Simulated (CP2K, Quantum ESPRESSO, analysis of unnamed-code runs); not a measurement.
**SnO2 (P4_2/mnm):Ta_Sn, a ladder of methods on one cell (CP2K)**

Question: at which Fermi levels does Ta_Sn in SnO2 (P4_2/mnm) change its charge, and how much of the answer depends on the basis and the functional? The model is a cell of 72 host atoms with 1 Sn taken out and 1 Ta put in.

Method: CP2K Gaussian and plane waves DFT, PBEsol, SR-DZVP basis, GTH potentials; charged supercells in a uniform background, point-charge correction with alignment at far sites; energies and band edges count from a defect-free reference that was run again at each level, in CP2K 2026.2.

Experimental background.

For SnO2, rutile (undoped SnO2, value from earlier experiment), “Tunable Transparent Conductors Based on SnO2: Theoretical and Experimental Studies of Codoping” (2024, pmc:11656248) quotes earlier work: band gap (band gap of undoped SnO2, quoted experimental value) about 3.6 eV [Literature value quoted in passing in the theory part as a benchmark; sample form …].

**1. Starting point**

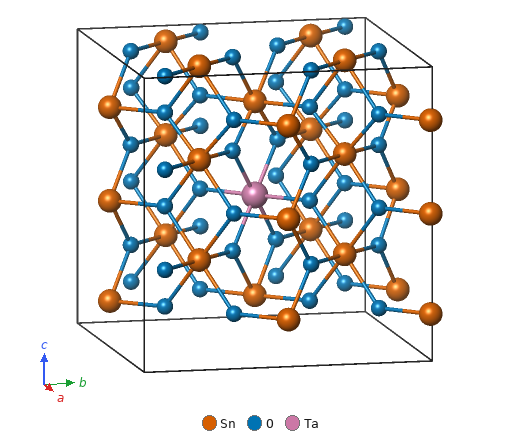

Start, viewed slightly off an axis; tin orange, oxygen blue, tantalum pink. Some periodic images of atoms are drawn too.

The cell holds 72 atoms: 23 Sn, 48 O and 1 Ta. Its edges and angles: a = 9.530 Å, b = 9.530 Å, c = 9.622 Å, α = 90.0°, β = 90.0°, γ = 90.0°. It derives from SnO2 (space group P4_2/mnm). Nearest the centre at fractional (0.501, 0.500, 0.672): Ta68 at 0.00 Å, O18 at 2.09 Å, O71 at 2.09 Å, O28 at 2.10 Å, O34 at 2.10 Å, O51 at 2.10 Å, O45 at 2.10 Å, Sn56 at 3.06 Å.

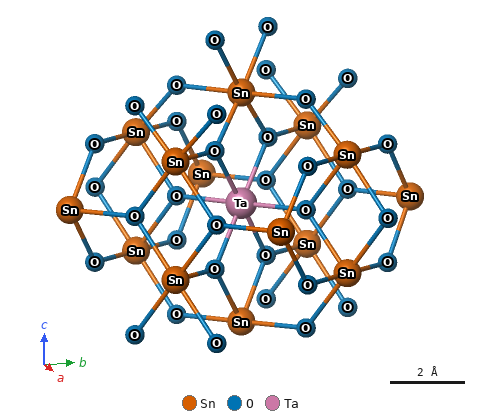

The atoms within 5 Å of the centre.

Screening for the image-charge correction: ε∞ = (4.78, 4.78, 4.97), ε0 = (13.78, 13.78, 10.42), from a response run on this crystal (DFPT, PBEsol, Quantum ESPRESSO) at that run's own cell.

The cell's shortest repeat is 9.5 Å.

The lattice is that of the generated start and is not relaxed at this level, so the cell is under some stress. The defect cells started from host positions that belonged to a slightly different cell and were relaxed from there (far atoms can keep part of that offset, which is not corrected); the defect-free reference was therefore run again, with its atoms relaxed in this cell from the symmetric sites after random displacements of about 0.02 Å, and all energies, band edges, site potentials and the largest displacements by state count from it. The distances above are those of the first positions.

**2. Band edges**

Levels are counted from the valence top, which comes from the defect-free supercell, zone centre alone; the energy of the host comes from the defect-free supercell at the defects' own k-points, so that the host's part of the sampling error cancels.

The reference run again (same program, basis, grids and k-point as the defect cells; input and log not shown here) gives a total energy of -23162.550 eV, 3.817 eV below the mismatched cell, a highest filled level at 4.792 eV and a lowest empty one at 5.567 eV on its own zero.

The gap at this level is 0.78 eV. The plane-wave run of the sampling test gives 0.91 eV with the same functional, on its own k-points and positions; whether basis, potentials, k-points or positions make the difference was not traced.

Test of the sampling: at the zone centre alone the host's energy lies 17 meV an atom above its value on a dense mesh of the primitive cell, both taken in plane waves, close enough for the relaxations, while formation energies at this sampling may be off by a tenth of an eV or more.

**3. Relaxing each charge state**

Each state starts from the atoms near the defect displaced at random, so that no symmetry of the ideal site is imposed. An odd electron count needs spin polarisation, and the total moment is held fixed to keep the state apart from its neighbours in spin. Charge 0 is shown in full.

Input file defect.inp:

```
&GLOBAL
  PROJECT defect
  RUN_TYPE GEO_OPT
  PRINT_LEVEL LOW
&END GLOBAL
&FORCE_EVAL
  METHOD QS
  &DFT
    BASIS_SET_FILE_NAME BASIS_MOLOPT
    POTENTIAL_FILE_NAME GTH_POTENTIALS
    UKS T
    MULTIPLICITY 2
    &MGRID
      CUTOFF 500
      REL_CUTOFF 45
      NGRIDS 5
    &END MGRID
    &QS
      METHOD GPW
      EPS_DEFAULT 1.0E-10
      EXTRAPOLATION USE_PREV_P
    &END QS
    &SCF
      SCF_GUESS ATOMIC
      EPS_SCF 1.0E-5
      MAX_SCF 150
      ADDED_MOS 16 16
      CHOLESKY OFF
      EPS_EIGVAL 1.0E-7
      &DIAGONALIZATION ON
        ALGORITHM STANDARD
      &END DIAGONALIZATION
      &MIXING ON
        METHOD BROYDEN_MIXING
        ALPHA 0.2
        BETA 1.5
        NBUFFER 8
      &END MIXING
      &SMEAR ON
        METHOD FERMI_DIRAC
        ELECTRONIC_TEMPERATURE [K] 116.045
        FIXED_MAGNETIC_MOMENT 1
      &END SMEAR
    &END SCF
    &XC
      &XC_FUNCTIONAL
        &GGA_X_PBE_SOL
        &END GGA_X_PBE_SOL
        &GGA_C_PBE_SOL
        &END GGA_C_PBE_SOL
      &END XC_FUNCTIONAL
    &END XC
    &PRINT
      &KPOINTS ON
      &END KPOINTS
      &MULLIKEN ON
        &EACH
          QS_SCF 0
          GEO_OPT 0
          CELL_OPT 0
          MD 0
        &END EACH
        ADD_LAST NUMERIC
      &END MULLIKEN
      &MO ON
        ENERGIES T
        OCCUPATION_NUMBERS T
        &EACH
          QS_SCF 0
          GEO_OPT 0
          CELL_OPT 0
          MD 0
        &END EACH
        ADD_LAST NUMERIC
      &END MO
      &E_DENSITY_CUBE ON
        STRIDE 2 2 2
        &EACH
          QS_SCF 0
          GEO_OPT 0
          CELL_OPT 0
          MD 0
        &END EACH
        ADD_LAST NUMERIC
      &END E_DENSITY_CUBE
      &V_HARTREE_CUBE ON
        STRIDE 2 2 2
        &EACH
          QS_SCF 0
          GEO_OPT 0
          CELL_OPT 0
          MD 0
        &END EACH
        ADD_LAST NUMERIC
      &END V_HARTREE_CUBE
    &END PRINT
  &END DFT
  &SUBSYS
    &CELL
      A 9.5296360000 0.0000000000 0.0000000000
      B 0.0000000000 9.5296360000 0.0000000000
      C 0.0000000000 0.0000000000 9.6224994000
      PERIODIC XYZ
    &END CELL
    &COORD
      Sn  2.3569346667 2.3731520694 1.5538799306
      Sn  -0.0424703333 -0.0460779306 -0.0973150694
      O   0.8865816667 3.8622940694 1.5423259306
      O   3.8202516667 0.8783390694 1.5418909306
      O   1.4348086667 1.4427070694 -0.0853460694
      O   3.2468978755 3.2897269470 -0.1088242916
      Sn  2.3787807267 2.3695829831 4.8790429575
      Sn  -0.0419473333 -0.0454579306 3.1826549306
      O   0.9125912203 3.8898140354 4.7920481975
      O   3.7791552189 0.8559493639 4.8363755397
      O   1.4346306667 1.4430370694 3.1946309306
      O   3.2756446289 3.3411062208 3.1893139218
      Sn  2.4058818122 2.3723281197 8.1020489059
      Sn  -0.0414393333 -0.0454719306 6.4621509306
      O   0.8428692321 3.8761831348 8.1234702937
      O   3.8498183489 0.8390900330 8.1100097182
      O   1.4330496667 1.4435660694 6.4740329306
      O   3.2582818970 3.2608844401 6.4971266225
      Sn  2.3722696667 7.1685520694 1.5569789306
      Sn  -0.0495013333 4.7801080694 -0.0966500694
      O   0.8876456667 8.6474510694 1.5422639306
      O   3.8759056667 5.7176060694 1.5432689306
      O   1.4567406667 6.2303590694 -0.0826950694
      O   3.3033746667 8.0868140694 -0.0830710694
      Sn  2.4141634983 7.1827407212 4.8521134645
      Sn  -0.0493113333 4.7804450694 3.1827929306
      O   0.8867376667 8.6474570694 4.8214899306
      O   3.8067741920 5.6553662716 4.8612739223
      O   1.4549426667 6.2312390694 3.1956509306
      O   3.3054356667 8.0833060694 3.1985089306
      Sn  2.4008281172 7.1410577631 8.1474361464
      Sn  -0.0493473333 4.7794300694 6.4632809306
      O   0.8873726667 8.6472030694 8.1016049306
      O   3.8879313150 5.7538138719 8.1356655195
      O   1.4970587195 6.2119482068 6.4980867468
      O   3.3539992905 8.0809640555 6.4682835309
      Sn  7.1771496667 2.3628770694 1.5571649306
      Sn  4.7598206667 -0.0363959306 -0.0966010694
      O   5.6770496667 3.8162930694 1.5444499306
      O   8.6613156667 0.8836410694 1.5422669306
      O   6.2421386667 1.4415660694 -0.0817510694
      O   8.0964386667 3.3019380694 -0.0814940694
      Sn  7.1718646883 2.3821911486 4.8823473048
      Sn  4.7593486667 -0.0360569306 3.1826999306
      O   5.7191832510 3.8320274114 4.8371941995
      O   8.6613746667 0.8833460694 4.8218659306
      O   6.2426436667 1.4412860694 3.1972749306
      O   8.0971056667 3.3019660694 3.1979789306
      Sn  7.1302488781 2.3629205382 8.0994177377
      Sn  4.7593836667 -0.0361369306 6.4624379306
      O   5.6292638701 3.8343842992 8.1025847264
      O   8.6614126667 0.8835420694 8.1022559306
      O   6.2757261585 1.4367470546 6.4398426433
      O   8.0816861156 3.2729710308 6.5161650038
      Sn  7.1651766667 7.1761890694 1.5555389306
      Sn  4.8108024775 4.7601117140 -0.0637513570
      O   5.6803256667 8.6490590694 1.5429559306
      O   8.6658936667 5.7181870694 1.5428659306
      O   6.2917452298 6.2650472198 -0.0716632606
      O   8.0979846667 8.0998630694 -0.0846990694
      Sn  7.1277578345 7.2074602133 4.8279225132
      Sn  4.7502617692 4.7431312108 3.2263492079
      O   5.6695621192 8.6141123754 4.7865156145
      O   8.6363171261 5.7139439859 4.8619180169
      O   6.2782455936 6.2484975901 3.2385457458
      O   8.0980766667 8.0996840694 3.1952699306
      Sn  7.1580906633 7.1278506243 8.1107174638
      Ta  4.8032663798 4.7964505911 6.4472950266
      O   5.6640860258 8.6414792836 8.1489415075
      O   8.6812304234 5.6774534313 8.0771018551
      O   6.2911018570 6.2584751206 6.4925324089
      O   8.0986716667 8.0998410694 6.4750839306
    &END COORD
    &KIND Sn
      BASIS_SET DZVP-MOLOPT-SR-GTH-q4
      POTENTIAL GTH-PBE-q4
    &END KIND
    &KIND O
      BASIS_SET DZVP-MOLOPT-SR-GTH-q6
      POTENTIAL GTH-PBE-q6
    &END KIND
    &KIND Ta
      BASIS_SET DZVP-MOLOPT-SR-GTH-q13
      POTENTIAL GTH-PBE-q13
    &END KIND
    &PRINT
      &ATOMIC_COORDINATES ON
      &END ATOMIC_COORDINATES
      &CELL ON
      &END CELL
    &END PRINT
  &END SUBSYS
  &PRINT
    &FORCES ON
    &END FORCES
  &END PRINT
&END FORCE_EVAL
&MOTION
  &GEO_OPT
    OPTIMIZER BFGS
    MAX_ITER 80
    MAX_FORCE [eV*angstrom^-1] 0.04
    RMS_FORCE [eV*angstrom^-1] 0.04
    MAX_DR 5.0E-2
    RMS_DR 3.0E-2
  &END GEO_OPT
  &PRINT
    &TRAJECTORY ON
    &END TRAJECTORY
    &CELL ON
    &END CELL
    &FORCES ON
    &END FORCES
    &RESTART OFF
    &END RESTART
    &RESTART_HISTORY OFF
    &END RESTART_HISTORY
  &END PRINT
&END MOTION
```

Started as:

```bash
> OMP_NUM_THREADS=1 cp2k.psmp -i defect.inp -o defect.out
```

Numbers of over 12 decimals in the logs are rounded to 6 here.

The log of the run:

```text
CP2K| version string:                                       CP2K version 2026.2
 CP2K| Input file name                                                defect.inp

[...]
GLOBAL| Basis set file name                                        BASIS_MOLOPT
 GLOBAL| Potential file name                                      GTH_POTENTIALS
[...]
GLOBAL| Project name                                                     defect
 GLOBAL| Run type                                                        GEO_OPT
[...]
GLOBAL| Total number of message passing processes                             1
 GLOBAL| Number of threads for this process                                    1
[...]
CELL| Volume [angstrom^3]:                                           873.857298
 CELL| Vector a [angstrom]:       9.530     0.000     0.000   |a| =     9.529636
 CELL| Vector b [angstrom]:       0.000     9.530     0.000   |b| =     9.529636
 CELL| Vector c [angstrom]:       0.000     0.000     9.622   |c| =     9.622499
 CELL| Angle (b,c), alpha [degree]:                                    90.000000
 CELL| Angle (a,c), beta  [degree]:                                    90.000000
 CELL| Angle (a,b), gamma [degree]:                                    90.000000
 CELL| Numerically orthorhombic:                                             YES
 CELL| Periodicity                                                           XYZ

[...]
TOTAL NUMBERS AND MAXIMUM NUMBERS

  Total number of            - Atomic kinds:                                   3
                             - Atoms:                                         72
                             - Shell sets:                                    72
                             - Shells:                                       363
                             - Primitive Cartesian functions:                361
                             - Cartesian basis functions:                   1025
                             - Spherical basis functions:                    949

  Maximum angular momentum of- Orbital basis functions:                        3
                             - Local part of the GTH pseudopotential:          2
                             - Non-local part of the GTH pseudopotential:      4

 MODULE QUICKSTEP: ATOMIC COORDINATES IN ANGSTROM

   Atom Kind Element         X             Y             Z       Z(eff)     Mass
[... as in the input ...]

 SCF PARAMETERS         Density guess:                                    ATOMIC
                        --------------------------------------------------------
                        max_scf:                                             150
                        max_scf_history:                                       0
                        max_diis:                                              4
                        --------------------------------------------------------
                        eps_scf:                                        1.00E-05
                        eps_scf_history:                                0.00E+00
                        eps_diis:                                       1.00E-01
                        eps_eigval:                                     1.00E-07
                        --------------------------------------------------------
                        level_shift [a.u.]:                             0.000000
                        added MOs                                        16   16
                        --------------------------------------------------------
                        Mixing method:                            BROYDEN_MIXING
                                                charge density mixing in g-space
                        --------------------------------------------------------
                        Smear method:                                FERMI_DIRAC
                        Electronic temperature [K]:                        116.0
[...]
Spin 2

 Number of electrons:                                                        196
 Number of occupied orbitals:                                                196
 Number of molecular orbitals:                                               212

 Number of orbital functions:                                                949
 Number of independent orbital functions:                                    949

 SCF WAVEFUNCTION OPTIMIZATION

  Step     Update method    Convergence         Total energy    Change
  ------------------------------------------------------------------------------
     1 Broy./Diag. 0.20E+00     0.00002361      -906.0978307189 -9.06E+02
     2 Broy./Diag. 0.20E+00     0.00000594      -906.0975626826  2.68E-04

  *** SCF run converged in     2 steps ***

  Electronic density on regular grids:       -392.9999999978        0.0000000022
  Core density on regular grids:              392.9999999503       -0.0000000497
  Total charge density on r-space grids:       -0.0000000475
  Total charge density g-space grids:          -0.0000000475

  Overlap energy of the core charge distribution:               1.84228e-06
  Self energy of the core charge distribution:              -2251.526213
  Core Hamiltonian energy:                                    626.223078
  Hartree energy:                                             918.727778
  Exchange-correlation energy:                               -199.522208
  Electronic entropic energy:                                  -0.000000
  Fermi energy:                                                 0.232658

  Total energy:                                              -906.097563
  Total energy (extrapolated to T->0):                       -906.097563

 MO| ALPHA EIGENVALUES AND OCCUPATION NUMBERS
 MO|
 MO|  Index      Eigenvalue [a.u.]        Eigenvalue [eV]             Occupation
 [... lower levels ...]
 MO|    188               0.151156               4.113176               1.000000
 MO|    189               0.151373               4.119059               1.000000
 MO|    190               0.153251               4.170181               1.000000
 MO|    191               0.153584               4.179233               1.000000
 MO|    192               0.155876               4.241602               1.000000
 MO|    193               0.156216               4.250858               1.000000
[...]
MO| Sum:                                                             197.000000
 MO| E(Fermi):            0.263560 a.u.          7.171835 eV
 MO| Band gap:            0.063835 a.u.          1.737049 eV

 MO| BETA EIGENVALUES AND OCCUPATION NUMBERS
 MO|
 MO|  Index      Eigenvalue [a.u.]        Eigenvalue [eV]             Occupation
 [... lower levels ...]
[...]
MO|    210               0.354320               9.641532               0.000000
 MO|    211               0.357372               9.724582               0.000000
 MO|    212               0.365518               9.946261               0.000000
 MO| Sum:                                                             196.000000
 MO| E(Fermi):            0.201756 a.u.          5.490061 eV
 MO| Band gap:            0.034263 a.u.          0.932346 eV

  Integrated spin density:                                          1.0000000000
  Integrated absolute spin density:                                 1.0506882618

 The sum of alpha and beta density is written in Cube    file format to the file:

 defect-ELECTRON_DENSITY-1_7.cube

 The spin density is written in Cube    file format to the file:

 defect-SPIN_DENSITY-1_7.cube

 !-----------------------------------------------------------------------------!
                     Mulliken Population Analysis

 #  Atom  Element  Kind  Atomic population (alpha,beta) Net charge  Spin moment
       1     Sn       1         1.200447     1.143423     1.656129     0.057024
       2     Sn       1         1.198471     1.141437     1.660092     0.057034
       3     O        2         3.414416     3.420174    -0.834590    -0.005757
       4     O        2         3.414304     3.419996    -0.834300    -0.005692
       5     O        2         3.415690     3.421205    -0.836895    -0.005516
       6     O        2         3.412072     3.418562    -0.830634    -0.006490
[...]
70     O        2         3.415239     3.420724    -0.835963    -0.005485
      71     O        2         3.349513     3.346853    -0.696366     0.002660
      72     O        2         3.415325     3.421055    -0.836380    -0.005731
 # Total charge and spin      197.000000   196.000000    -0.000000     1.000000

 !-----------------------------------------------------------------------------!

 ENERGY| Total FORCE_EVAL ( QS ) energy [hartree]           -906.097563
```

Wall time 73 min (1 thread of Arm Neoverse V1, shared host); peak memory 3 GiB.

The trajectory file begins after the first move, so step 0 below is not the start; the moves count from the displaced start. The last entry is the final structure solved once more.

Relaxation path:

| step | energy less that of the first step (eV) |
| --- | --- |
| 0 | 0.0000 |
| 1 | -0.7992 |
| 2 | -0.9896 |
| 3 | -1.0318 |
| 4 | -1.0422 |
| 5 | -1.0453 |
| 6 | -1.0465 |
| 7 | -1.0392 |

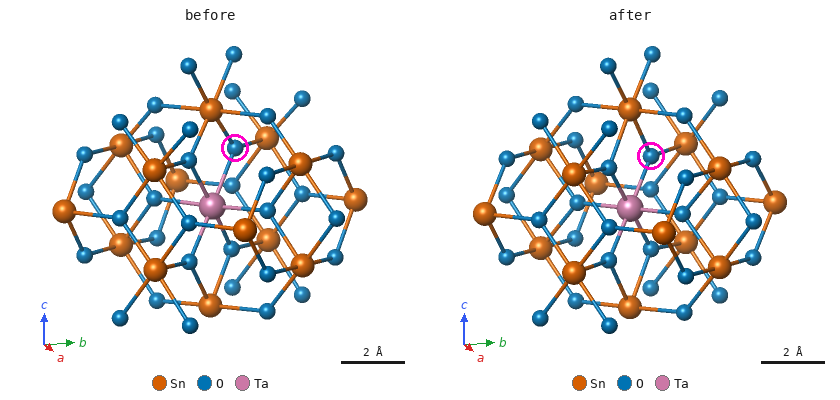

Before and after: the atoms that start within 5 Å of the centre. O34, which moves most, is ringed if it is among them.

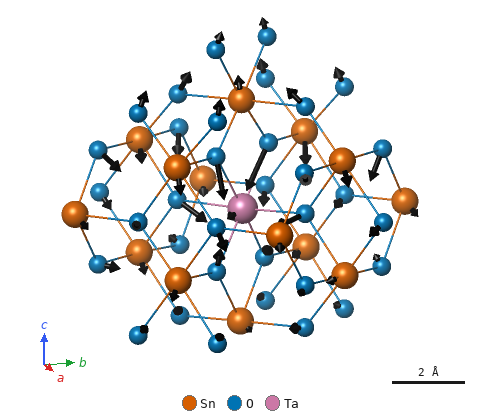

Displacements in the relaxation near the centre, exaggerated, the mean shift taken out; the longest in the cell stands for 0.23 Å.

The atoms that moved most (Å, the mean shift of all atoms taken out):

| atom | dx | dy | dz | length |
| --- | --- | --- | --- | --- |
| O34 | -0.015 | -0.095 | -0.213 | 0.234 |
| O51 | 0.035 | 0.027 | -0.182 | 0.187 |
| O71 | -0.118 | -0.099 | -0.075 | 0.171 |
| O18 | 0.107 | 0.104 | -0.081 | 0.170 |
| O15 | 0.091 | -0.027 | -0.104 | 0.141 |
| O69 | 0.008 | -0.053 | -0.130 | 0.140 |
| Sn31 | -0.023 | 0.010 | -0.132 | 0.134 |
| O16 | -0.009 | 0.096 | -0.092 | 0.133 |

Neighbours of Ta68 at the end:

| atom | distance (Å) |
| --- | --- |
| O34 | 1.965 |
| O28 | 1.965 |
| O45 | 1.971 |
| O51 | 1.972 |
| O71 | 1.980 |
| O18 | 1.982 |
| Sn62 | 3.209 |
| Sn56 | 3.210 |

Energies on the run's own zero. States near gap, by row:

| spin | k | band | energy (eV) | filled by count |
| --- | --- | --- | --- | --- |
| up | 0 | 193 | 4.251 | 1 |
| up | 0 | 194 | 4.277 | 1 |
| up | 0 | 195 | 4.293 | 1 |
| up | 0 | 196 | 4.866 | 1 |
| up | 0 | 197 | 5.754 | 1 |
| up | 0 | 198 | 7.491 | 0 |
| up | 0 | 199 | 8.759 | 0 |
| up | 0 | 200 | 8.823 | 0 |
| up | 0 | 201 | 8.881 | 0 |
| down | 0 | 192 | 4.252 | 1 |
| down | 0 | 193 | 4.261 | 1 |
| down | 0 | 194 | 4.288 | 1 |
| down | 0 | 195 | 4.303 | 1 |
| down | 0 | 196 | 4.877 | 1 |
| down | 0 | 197 | 5.809 | 0 |
| down | 0 | 198 | 7.523 | 0 |
| down | 0 | 199 | 8.795 | 0 |
| down | 0 | 200 | 8.837 | 0 |

(Part 1 of 2 ends here.)

[Logs are printed without paths, hosts, clocks, repeated set-up lines and the standing remarks that a program may print on its own settings, such as how far it seeks lower states.]

[Hosts, paths, dates, database ids (printed as entryN), source tags and the programs' standing remarks are cut or masked in the printed files.]

[For some hosts the program warned that the k-mesh of the response run may be too coarse for force constants and the static dielectric constant; such warnings are not shown here.]

[Charge tables in the logs are Mulliken or Hirshfeld populations, whose sizes and signs can differ; where basis functions stand at a vacancy, SIESTA counts their charge against the missing atom's valence.]

[In relaxation paths of CP2K, step 0 can be the structure after the first move, since the trajectory file begins there, and the last row can be the final structure solved once more.]

[This study's Quantum ESPRESSO runs used version 7.5.]
